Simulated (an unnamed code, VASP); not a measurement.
**BN: VASP beside the unnamed code**

Aim: how closely do two programs agree when they are given the same cell, functional and k mesh? Valence electrons are named where the data sets of a main pair hold unlike numbers.

Method: plane waves, with VASP 6.6.1 beside it; band structure at LDA, band structure at PBEsol and dielectric response at PBE, in the unnamed code.

### 1. Starting point

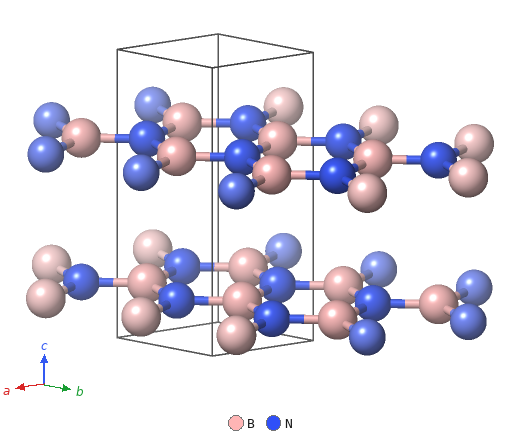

The starting structure, seen from a free direction (boron pink, nitrogen blue). 2×3×1 cells are drawn. Some periodic images of atoms are drawn too.

Structure file:

```xyz
4
Lattice="2.5040 0.0000 0.0000 -1.2520 2.1685 0.0000 0.0000 0.0000 6.6612" Properties=species:S:1:pos:R:3 pbc="T T T"
B     0.0000    1.4457    1.6653
B     1.2520    0.7228    4.9959
N     0.0000    1.4457    4.9959
N     1.2520    0.7228    1.6653
```

### 2. VASP: band structure, LDA

The same path points are solved in both programs, so levels can be compared one by one.

Lines of VASP's logs that name or quote its potential files are left out.

Contents of INCAR:

```
SYSTEM = BN
PREC = Accurate
ENCUT = 520
EDIFF = 1E-06
NELM = 100
ISMEAR = 0
SIGMA = 0.02
LREAL = .FALSE.
ALGO = Normal
GGA = CA
NBANDS = 22
LORBIT = 11
LWAVE = .FALSE.
LCHARG = .FALSE.
KPAR = 8
```

Contents of POSCAR:

```
BN
1.0
    2.5039900000      0.0000000000      0.0000000000
   -1.2519950000      2.1685189508      0.0000000000
    0.0000000000      0.0000000000      6.6612000000
B N
2 2
Direct
    0.3333333333      0.6666666667      0.2500000000
    0.6666666667      0.3333333333      0.7500000000
    0.3333333333      0.6666666667      0.7500000000
    0.6666666667      0.3333333333      0.2500000000
```

Contents of KPOINTS:

```
Automatic mesh
0
Gamma
6 6 2
0 0 0
```

Contents of KPOINTS_OPT:

```
Line mode
16
Line-mode
Reciprocal
  0.00000000   0.00000000   0.00000000 GAMMA
  0.50000000   0.00000000   0.00000000 M

  0.50000000   0.00000000   0.00000000 M
  0.33333333   0.33333333   0.00000000 K

  0.33333333   0.33333333   0.00000000 K
  0.00000000   0.00000000   0.00000000 GAMMA

  0.00000000   0.00000000   0.00000000 GAMMA
  0.00000000   0.00000000   0.50000000 A

  0.00000000   0.00000000   0.50000000 A
  0.50000000   0.00000000   0.50000000 L

  0.50000000   0.00000000   0.50000000 L
  0.33333333   0.33333333   0.50000000 H

  0.33333333   0.33333333   0.50000000 H
  0.00000000   0.00000000   0.50000000 A

  0.50000000   0.00000000   0.50000000 L
  0.50000000   0.00000000   0.00000000 M

  0.33333333   0.33333333   0.00000000 K
  0.33333333   0.33333333   0.50000000 H
```

Potentials, in the order of the species: B and N (PBE family, release 64).

Run with:

```sh
$ mpirun -np 8 vasp_std
```

Numbers of over 12 decimals in the logs are rounded to 6 here.

The log of the run:

```text
[banner, memory and clock lines left out]
running    8 mpi-ranks, on    1 nodes
 distrk:  each k-point on    1 cores,    8 groups
 distr:  one band on    1 cores,    1 groups

 POSCAR found type information on POSCAR B N
 POSCAR found :  2 types and       4 ions
|                                                                             |
|           W    W    AA    RRRRR   N    N  II  N    N   GGGG   !!!           |
|           W    W   A  A   R    R  NN   N  II  NN   N  G    G  !!!           |
|           W    W  A    A  R    R  N N  N  II  N N  N  G       !!!           |
|           W WW W  AAAAAA  RRRRR   N  N N  II  N  N N  G  GGG   !            |
|           WW  WW  A    A  R   R   N   NN  II  N   NN  G    G                |
|           W    W  A    A  R    R  N    N  II  N    N   GGGG   !!!           |
|                                                                             |
|     For optimal performance we recommend to set                             |
|       NCORE = 2 up to number-of-cores-per-socket                            |
|     NCORE specifies how many cores store one orbital (NPAR=cpu/NCORE).      |
|     This setting can greatly improve the performance of VASP for DFT.       |
|     The default, NCORE=1 might be grossly inefficient on modern             |
|     multi-core architectures or massively parallel machines. Do your        |
|     Unfortunately you need to use the default for GW and RPA                |
|     calculations (for HF NCORE is supported but not extensively tested      |
|     yet).                                                                   |
|                                                                             |

|                                                                             |
|               ----> ADVICE to this user running VASP <----                  |
|                                                                             |
|     You enforced a specific xc type in the INCAR file but a different       |
|     [... a line on the potential file left out ...]
|     I HOPE YOU KNOW WHAT YOU ARE DOING!                                     |
|                                                                             |

 LDA part: xc-table for (Slater(with rela. corr.)+CA(PZ))
 , standard interpolation
 POSCAR, INCAR and KPOINTS ok, starting setup
 FFT: planning ... GRIDC
 FFT: planning ... GRID_SOFT
 FFT: planning ... GRID
 WAVECAR not read
 entering main loop
       N       E                     dE             d eps       ncg     rms          rms(c)
DAV:   1     0.393874698282E+02    0.39387E+02   -0.75790E+03   616   0.674E+02
DAV:   2    -0.394681528823E+02   -0.78856E+02   -0.73418E+02   796   0.183E+02
DAV:   3    -0.419984491062E+02   -0.25303E+01   -0.25118E+01   776   0.291E+01
DAV:   4    -0.420097589227E+02   -0.11310E-01   -0.11309E-01   706   0.216E+00
DAV:   5    -0.420098173309E+02   -0.58408E-04   -0.58408E-04   760   0.136E-01    0.111E+01
DAV:   6    -0.387780709426E+02    0.32317E+01   -0.25086E+00   698   0.125E+01    0.496E+00
DAV:   7    -0.384411308670E+02    0.33694E+00   -0.45599E-01   718   0.427E+00    0.310E+00
DAV:   8    -0.383372175408E+02    0.10391E+00   -0.16130E-01   708   0.231E+00    0.410E-01
DAV:   9    -0.383343305419E+02    0.28870E-02   -0.67967E-03   678   0.610E-01    0.209E-01
DAV:  10    -0.383342809450E+02    0.49597E-04   -0.70317E-04   704   0.164E-01    0.268E-02
DAV:  11    -0.383342728125E+02    0.81325E-05   -0.23045E-05   728   0.322E-02    0.148E-02
DAV:  12    -0.383342756921E+02   -0.28796E-05   -0.37495E-06   694   0.111E-02    0.175E-03
DAV:  13    -0.383342757164E+02   -0.24306E-07   -0.51092E-08   368   0.188E-03
   1 F= -.38334276E+02 E0= -.38334276E+02  d E =-.158759E-27
 Start KPOINTS_OPT (optional k-point list driver)
k-point batch [1-14\144]
       N       E                     dE             ncg
DAV:   1     0.898151295372E+02   -0.42621E+04      616
DAV:   2    -0.104186963027E+04   -0.11317E+04      806
DAV:   3    -0.108094268169E+04   -0.39073E+02      762
DAV:   4    -0.108106922406E+04   -0.12654E+00      676
DAV:   5    -0.108106962989E+04   -0.40583E-03      778
DAV:   6    -0.108106963227E+04   -0.23790E-05      678
DAV:   7    -0.108106963228E+04   -0.16786E-07      634
[...]
k-point batch [141-144\144]
       N       E                     dE             ncg
DAV:   1     0.859526003072E+04   -0.35416E+04      176
DAV:   2     0.833055714258E+04   -0.26470E+03      214
DAV:   3     0.832264781831E+04   -0.79093E+01      224
DAV:   4     0.832261866529E+04   -0.29153E-01      188
DAV:   5     0.832261854970E+04   -0.11559E-03      208
DAV:   6     0.832261854904E+04   -0.65818E-06      204
```

OUTCAR, selected parts (step 2):

```text
ion  position               nearest neighbor table
   1  0.333  0.667  0.250-   4 1.45   4 1.45   4 1.45
   2  0.667  0.333  0.750-   3 1.45   3 1.45   3 1.45
   3  0.333  0.667  0.750-   2 1.45   2 1.45   2 1.45
   4  0.667  0.333  0.250-   1 1.45   1 1.45   1 1.45

  LATTYP: Found a hexagonal cell.
 ALAT       =     2.5039900000
 C/A-ratio  =     2.6602342661

 Subroutine GETGRP returns: Found 24 space group operations
 (whereof 12 operations were pure point group operations)

The static configuration has the point symmetry D_3d.
 The point group associated with its full space group is D_6h.

 Found     14 irreducible k-points:

   k-points           NKPTS =     14   k-points in BZ     NKDIM =     14   number of bands    NBANDS=     22

   dimension x,y,z NGX =    20 NGY =   20 NGZ =   50
   dimension x,y,z NGXF=    40 NGYF=   40 NGZF=  100

   ENCUT  =  520.0 eV  38.22 Ry    6.18 a.u.   4.66  4.66 12.39*2*pi/ulx,y,z

   NELECT =      16.0000    total number of electrons

 k-points in reciprocal lattice and weights: Automatic mesh
   0.00000000  0.00000000  0.00000000       0.014
   0.16666667  0.00000000  0.00000000       0.083
   0.33333333  0.00000000  0.00000000       0.083
   0.50000000  0.00000000  0.00000000       0.042
   0.16666667  0.16666667  0.00000000       0.083
   0.33333333  0.16666667  0.00000000       0.167
   0.33333333  0.33333333  0.00000000       0.028
   0.00000000  0.00000000  0.50000000       0.014
   0.16666667  0.00000000  0.50000000       0.083
[...]
0.33333333  0.16666667  0.50000000       0.167
   0.33333333  0.33333333  0.50000000       0.028

 average (electrostatic) potential at core
       1 -29.0098       2 -29.0098       3 -64.8861       4 -64.8861

 E-fermi :   2.1224

 k-point     1 :       0.0000    0.0000    0.0000
  band No.  band energies     occupation
    ...
      4      -2.1600      2.00000
      5       0.6358      2.00000
      6       0.6358      2.00000
      7       0.6724      2.00000
      8       0.6724      2.00000
      9       6.8883      0.00000
     10      11.9593      0.00000
     11      13.4244      0.00000
     12      13.4244      0.00000
     13      13.5489      0.00000
    ...

 k-point     2 :       0.1667    0.0000    0.0000
  band No.  band energies     occupation
    ...
      4      -1.4962      2.00000
      5      -1.3062      2.00000
      6      -1.2670      2.00000
      7      -0.2622      2.00000
      8      -0.2132      2.00000
      9       7.7769      0.00000
     10      11.5357      0.00000
     11      12.9018      0.00000
     12      12.9766      0.00000
     13      13.3840      0.00000
    ...

 k-point     3 :       0.3333    0.0000    0.0000
  band No.  band energies     occupation
    ...
      4      -4.7874      2.00000
      5      -1.6277      2.00000
      6      -1.5666      2.00000
      7      -1.5115      2.00000
      8       0.2681      2.00000
      9       8.7071      0.00000
     10       9.5508      0.00000
     11       9.8729      0.00000
     12      12.2005      0.00000
     13      13.3232      0.00000
    ...

  Total       -1.1770950     -1.1770950     -0.1624448      0.0000000     -0.0000000      0.0000000
  in kB      -52.1403331    -52.1403331     -7.1956160      0.0000000     -0.0000000      0.0000000
  external PRESSURE =     -37.1587607 kB  Pullay stress =       0.0000000 kB

  energy-cutoff  :      520.00
  volume of cell :       36.17
      direct lattice vectors                 reciprocal lattice vectors
     2.503990000  0.000000000  0.000000000     0.399362617  0.230572115  0.000000000
    -1.251995000  2.168518951  0.000000000     0.000000000  0.461144229  0.000000000
     0.000000000  0.000000000  6.661200000     0.000000000  0.000000000  0.150123101

 POSITION                                       TOTAL-FORCE (eV/Angst)
 -----------------------------------------------------------------------------------
     -0.00000      1.44568      1.66530         0.000000     -0.000000      0.000000
      1.25200      0.72284      4.99590        -0.000000      0.000000      0.000000
     -0.00000      1.44568      4.99590         0.000000      0.000000      0.000000
      1.25200      0.72284      1.66530         0.000000     -0.000000      0.000000
 -----------------------------------------------------------------------------------
    total drift:                               -0.000000      0.000000      0.000000

  FREE ENERGIE OF THE ION-ELECTRON SYSTEM (eV)
  ---------------------------------------------------
  free  energy   TOTEN  =       -38.3342757164 eV

  energy  without entropy=      -38.3342757164  energy(sigma->0) =      -38.33427572

 total charge
# of ion       s       p       d       tot
------------------------------------------
    1        0.732   1.428   0.000   2.161
    2        0.732   1.428   0.000   2.161
    3        1.211   2.789   0.000   4.000
    4        1.211   2.789   0.000   4.000
--------------------------------------------------
tot          3.886   8.434   0.000  12.321

[... 3 further parts left out ...]
```

The PAW data sets were made with PBE, though LDA sets exist; pressures can shift by 1 GPa and more with it. At this level the cell is under a tension of 3.7 GPa, so at these settings it is away from equilibrium.

### 3. The unnamed code: band structure, LDA

The unnamed code runs on its default PAW (the set named soft_2) files.

The same cell, functional (in two slightly different forms), mesh and smearing now go to the unnamed code, which takes its cutoff from its data sets.

Contents of input.yaml:

```yaml
crystal:
  lattice:
    - [2.50399, 0.0, 0.0]
    - [-1.251995, 2.1685189508, 0.0]
    - [0.0, 0.0, 6.6612]
  atoms:
    - { symbol: B, position: [0.3333333333, 0.6666666667, 0.25] }
    - { symbol: B, position: [0.6666666667, 0.3333333333, 0.75] }
    - { symbol: "N", position: [0.3333333333, 0.6666666667, 0.75] }
    - { symbol: "N", position: [0.6666666667, 0.3333333333, 0.25] }
hamiltonian:
  xc: lda
  pseudopotentials: { kind: paw }
kpoints:
  mp_grid: { grid: [6, 6, 2] }
  band_path:
    path:
      - [0.0, 0.0, 0.0]
      - [0.13333, 0.0, 0.0]
      - [0.3, 0.0, 0.0]
      - [0.46667, 0.0, 0.0]
      - [0.5, 0.0, 0.0]
      - [0.46667, 0.06667, 0.0]
      - [0.41111, 0.17778, 0.0]
      - [0.35556, 0.28889, 0.0]
      - [0.31111, 0.31111, 0.0]
      - [0.28889, 0.28889, 0.0]
      - [0.17778, 0.17778, 0.0]
      - [0.06667, 0.06667, 0.0]
      - [0.0, 0.0, 0.03333]
      - [0.0, 0.0, 0.2]
      - [0.0, 0.0, 0.36667]
      - [0.0, 0.0, 0.5]
      - [0.16667, 0.0, 0.5]
      - [0.3, 0.0, 0.5]
      - [0.46667, 0.0, 0.5]
      - [0.46667, 0.06667, 0.5]
      - [0.41111, 0.17778, 0.5]
      - [0.35556, 0.28889, 0.5]
      - [0.28889, 0.28889, 0.5]
      - [0.17778, 0.17778, 0.5]
      - [0.06667, 0.06667, 0.5]
      - [0.5, 0.0, 0.46667]
      - [0.5, 0.0, 0.3]
      - [0.5, 0.0, 0.13333]
      - [0.33333, 0.33333, 0.0]
      - [0.33333, 0.33333, 0.16667]
      - [0.33333, 0.33333, 0.33333]
      - [0.33333, 0.33333, 0.5]
    npoints: 1
scf:
  occupations: { method: gaussian, width: 0.02 }
  n_extra_bands: 8
output:
  forces: true
  stress: true
  eigenvalues: true
```

Run with:

```sh
$ dft run input.yaml --threads 2 --pin off --max-ram 4608MiB --backend cpu --events-out ev --progress --plain --runs-dir out
```

The log of the run:

```text
scf.n_extra_bands = 8 over 8 filled bands (N_el = 16.0): the run solves 16 bands
Engine: dft, aarch64-unknown-linux-gnu
Pseudopotentials: kind: paw
Pseudopotential: B, paw, valence charge 3, recommended cutoff 420 eV (normal), B.paw
Pseudopotential: N, paw, valence charge 5, recommended cutoff 420 eV (normal), N.paw
Functional definition: SPW92
  exchange = slater_x
  correlation = pw_c
Crystal: 4 atoms, lattice volume = 36.170 Å³
Basis set: ecut = 420 eV, 713 PW (Γ)
Bands: 16, of which v1, the nominal top of the filled ones, is band 8 counted from 1 (7 counted from 0)
Symmetry: 24 space group operations
Space group: P63/mmc (ITA 194), of the structure as read, at distance tolerance 3.3e-5 Å
k-points: 14 of 72
Non-local potential: B, projectors of the file, l = 0: 2, l = 1: 2, l = 2: 1
Non-local potential: N, projectors of the file, l = 0: 2, l = 1: 2, l = 2: 1
PAW form: soft (Blöchl's): semilocal exchange-correlation on the pseudo side does not see the compensation charge
PAW frozen core: B, regenerated for the run's functional, and the local potential with it (the file was generated under x = pbe(κ = 0.804, μ = 0.219515), c = pbe(β = 0.066725))
PAW frozen core: N, regenerated for the run's functional, and the local potential with it (the file was generated under x = pbe(κ = 0.804, μ = 0.219515), c = pbe(β = 0.066725))
PAW one-centre angular grid: B, 110 points (default); XC on 64 Gauss nodes
PAW one-centre angular grid: N, 110 points (default); XC on 64 Gauss nodes
Initial density: superposition of atomic densities (neutral atoms: chi_scale 0, normalization atom), corrected by the library's trained network
Initial wavefunctions: pseudopotential atomic-orbital guess
Functional: x = slater, c = lda
SCF iter   1: F=—  HF=-1052.687715 eV  |F-HF|=—  |Δ(HF+E_count)|=         —  Δρ=8.66e-3  dr2=2.44e-2  ethr=1.77e-3  ⟨swp⟩=5.7  Hψ=1132  notcnv=0  defer=2
preconditioner: auto → none  [insulator: Δε(μ)=3.982 eV  Ē_g=18.361 eV  σ=0.020 eV  W_gap=1.00  n_scr=4 (ndim 8)  ℏωp=24.7 eV  f_vac=0.023  D(μ)=0.00/eV (n_scr^D=0)  ε∞_Penn≈2.8]
SCF iter   2: F=—  HF=-1052.682209 eV  |F-HF|=—  |Δ(HF+E_count)|=   5.51e-3  Δρ=4.09e-3  dr2=2.71e-3  ethr=1.53e-4  ⟨swp⟩=2.9  Hψ=502  notcnv=0  defer=30
SCF iter   3: F=—  HF=-1052.681400 eV  |F-HF|=—  |Δ(HF+E_count)|=   8.08e-4  Δρ=1.56e-3  dr2=3.64e-4  ethr=1.70e-5  ⟨swp⟩=2.1  Hψ=363  notcnv=0  defer=30
SCF iter   4: F=—  HF=-1052.681312 eV  |F-HF|=—  |Δ(HF+E_count)|=   8.79e-5  Δρ=2.46e-4  dr2=1.03e-5  ethr=2.28e-6  ⟨swp⟩=1.0  Hψ=194  notcnv=0  defer=30
SCF iter   5: F=—  HF=-1052.681316 eV  |F-HF|=—  |Δ(HF+E_count)|=   3.35e-6  Δρ=2.47e-5  dr2=8.74e-8  ethr=6.42e-8  ⟨swp⟩=2.3  Hψ=298  notcnv=0  defer=30
SCF iter   6: F=-1052.681316 eV  HF=-1052.681316 eV  |F-HF|=4.07e-9  |Δ(HF+E_count)|=   2.25e-8  Δρ=8.47e-6  dr2=7.69e-9  ethr=5.47e-10  ⟨swp⟩=6.1  Hψ=939  notcnv=0
SCF 1 converged in 6 iterations: F = -1052.681316 eV  dr2 = 7.69e-9
  greatest PAW one-centre occupation: 0.791 electrons in one spin orbital (limit 2), on the N atom at site 3 (counted from 0), in its partial waves of l = 0
NSCF: frozen V_eff on 32 k-points
SCF converged after 6 iterations
Free energy (F): -1052.681316 eV
Harris-Foulkes:  -1052.681316 eV  (|F-HF|=4.07e-9)
Internal energy: -1052.681316 eV  (E = F + TS)
E sigma→0 (E₀):  -1052.681316 eV
Fermi energy:    6.473540 eV
--- Per-component energies (eV) ---
  E_band       = -42.156578
  E_kinetic    = 365.628501
  E_local      = -697.977051  (includes V_loc(G=0)·N_el)
  E_nonlocal   = 119.663752
  E_hartree    = 223.102141
  E_xc         = -182.006937
  E_vxc        = -226.957527  (∫ρ·V_xc dr)
  E_paw        = -383.468449  (= ΣΔE_a)
  E_vpaw       = -48.718312  (= ΣTr[D̂ρ^β])
  E_aug_tail   = 0.000193  (compensation charges beyond the density's cutoff)
  E_ewald      = -497.875223
  E_core_change = 0.251757  (= ΣΔE_core)
  E_smearing   = -0.000000  (= −TS)
  E_closure    = -0.000000  (closes the sum)
  Σ components = -1052.681316   (vs F -1052.681316, Δ=0.00e0)
--- Forces (eV/Å), atoms counted from 1 ---
  atom   1  B      0.00000000    -0.00000000    -0.00000000
  atom   2  B      0.00000000     0.00000000     0.00000000
  atom   3  N      0.00000000    -0.00000000     0.00000000
  atom   4  N     -0.00000000     0.00000000    -0.00000000
  max |Σ_I F_I| component: 2.41e-16 eV/Å
--- Stress (GPa, compression-positive) ---
       -6.616588       0.000000      -0.000000
       -0.000000      -6.616588       0.000000
       -0.000000       0.000000      -0.562101
  P = ⅓ Tr σ = -4.5984 GPa (-45.984 kbar)
--- Band table (eV; the first three rows and the last of 14) ---
  k-point 0: bands = [... 4 lower, 3.0910, 3.0910, 3.1261, 3.1261, 9.3515, 14.4148, 15.8858, 15.8858, ... 4 higher]
  k-point 1: bands = [... 4 lower, 3.1089, 3.1089, 3.1089, 3.1089, 11.7453, 11.7453, 15.9468, 15.9468, ... 4 higher]
  k-point 2: bands = [... 4 lower, 1.1467, 1.1858, 2.1928, 2.2413, 10.2409, 13.9892, 15.3539, 15.4161, ... 4 higher]
  k-point 13: bands = [... 4 lower, -2.6244, -2.6244, 4.4251, 4.4251, 8.9325, 8.9325, 16.0415, 16.0415, ... 4 higher]
```

Elapsed: 0.56 s, on 2 threads of Arm Neoverse V2, shared host; peak memory 0.3 GiB.

Reading the cycles: dr2 is the Hartree energy of the density residual (eV), the measure of convergence; HF is the Harris–Foulkes estimate of the energy, which meets the free energy F at convergence.

(Continued in part 2 of 2.)

[Lines on the potential files, build, host, timing and source positions are cut from VASP's logs without a mark.]

[Logs are printed without paths, hosts, clocks, repeated set-up lines and the standing remarks that a program may print on its own settings, such as how far it seeks lower states.]

[Hosts, paths, dates, database ids (printed as entryN), source tags and the programs' standing remarks are cut or masked in the printed files.]
